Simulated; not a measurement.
# AlSiH (singlet): trial inputs and their diagnosis

2 inputs are run for AlSiH (singlet) as typed; the log has to tell whether the result can be used and what must change.

The runs use an electronic-structure code, Gaussian basis; the settings change from run to run.

14 further runs of the same task are left out: 7 that didn't finish, 7 set aside as unsound or not needed. Runs told in other sessions of the task aren't counted.

### Step 1. The geometry

The geometry is a PBE0/def2-TZVP stationary point (not a proven minimum).

3 atoms, charge 0, spin multiplicity 1.

Atoms are counted from 1 here; the program's logs count them from 0.

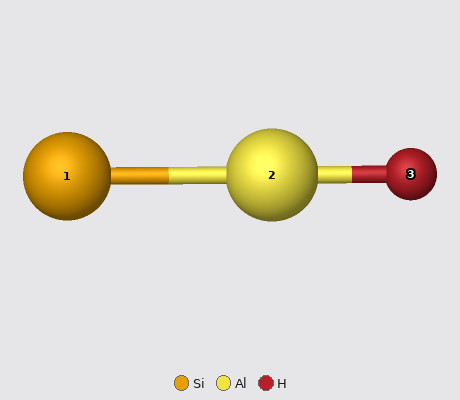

The structure; silicon amber, aluminium yellow, hydrogen red; atoms are numbered from 1 in the order of the file.

As a file:

```xyz
3
charge 0, multiplicity 1
Si    0.00000    0.00000    2.10080
Al    0.00000    0.00000   -0.25300
H     0.00000    0.00000   -1.84780
```

### Step 2. Try 1

Contents of in.yaml:

```yaml
crystal:
  periodic: [false, false, false]
  atoms:
    - {symbol: Si, position_ang: [0.000000, 0.000000, 2.100805]}
    - {symbol: Al, position_ang: [0.000000, 0.000000, -0.252999]}
    - {symbol: H, position_ang: [0.000000, 0.000000, -1.847805]}
basis:
  gaussian: {orbitals: 6-31G}
magnetization: {spin_polarized: true, initial_magnetization: 1}
correlation: {method: ccsdt_q_b, electrons: valence}
scf: {lower_state_search: full}
```

Started as:

```bash
$ dft run in.yaml --threads 1 --pin off --events-out ev --progress --plain --max-ram 2393MiB
```

The log of the run:

```text
Error: a molecule whose nuclei and cores have a total charge of 28 cannot have a net charge of 0 together with 1 unpaired electrons
```

It took 0.03 s on 1 thread of INTEL XEON PLATINUM 8581C at 2.10GHz, shared host.

**Diagnosis.** The run was refused. The number of unpaired electrons doesn't fit the electron count. To mend it, make charge and initial_magnetization agree.

### Step 3. Try 2

Contents of in.yaml:

```yaml
crystal:
  periodic: [false, false, false]
  atoms:
    - {symbol: Si, position_ang: [0.000000, 0.000000, 2.100805]}
    - {symbol: Al, position_ang: [0.000000, 0.000000, -0.252999]}
    - {symbol: H, position_ang: [0.000000, 0.000000, -1.847805]}
basis:
  gaussian: {orbitals: def2-SVPD}
correlation: {active_space: {ras: {orbitals: [4, 0, 42], electrons: 5, max_holes: 2, max_particles: 2}, fixed_orbitals: true}}
scf: {lower_state_search: off}
output: {forces: true}
```

The command is unchanged.

The log of the run:

```text
Functional definition: HF
  name "HF"
  cite "Fock, Z. Phys. 61, 126 (1930) doi:10.1007/BF01340294"
  parent pbe
  exchange = exact_x
  correlation = 0
these checks for a lower state are left out or cut short: starts, cluster_reference, orbital_swaps, neighbouring_geometries, increment
521 factors; integrals over basis functions are off by at most 9.9e-4 eV
mean field evaluation 1: about -14452.4019 eV, gradient 7.5e0 eV
mean field evaluation 2: about -14452.4026 eV, gradient 7.5e0 eV
mean field evaluation 4: about -14452.8687 eV, gradient 9.4e-1 eV
mean field evaluation 8: about -14452.8845 eV, gradient 1.7e-3 eV
mean field -14452.88450017 eV, -531.1337088642 hartree, gradient 1.5e-6 eV, S^2 0.000000; 0 other end points of the search recorded, 0 dependent functions left out
reference -14452.88450017 eV, -531.1337088642 hartree; 14, 14 occupied and 42, 42 virtual orbitals, 521 factors
Error: 5 electrons in 46 orbitals form no window around the highest filled level of the reference
```

It took 0.21 s on 1 thread of INTEL XEON PLATINUM 8581C at 2.10GHz, shared host.

Diagnosis: The run stopped with an error. The electron count of the restricted space is wrong. Cure: count the correlated electrons again.

### Step 4. How the runs ended

```csv
try,level,ended,cause,time
1,CCSDT(Q)/B on UHF/6-31G,refused,the number of unpaired electrons doesn't fit the electron count,0.03 s
2,CISD/def2-SVPD,stopped by an error,the electron count of the restricted space is wrong,0.21 s
```

1 refused, 1 stopped by an error.

Hardware for the timed run behind this: one thread of Intel Xeon Platinum 8581C. The machine was shared with other jobs. The program was a development build.
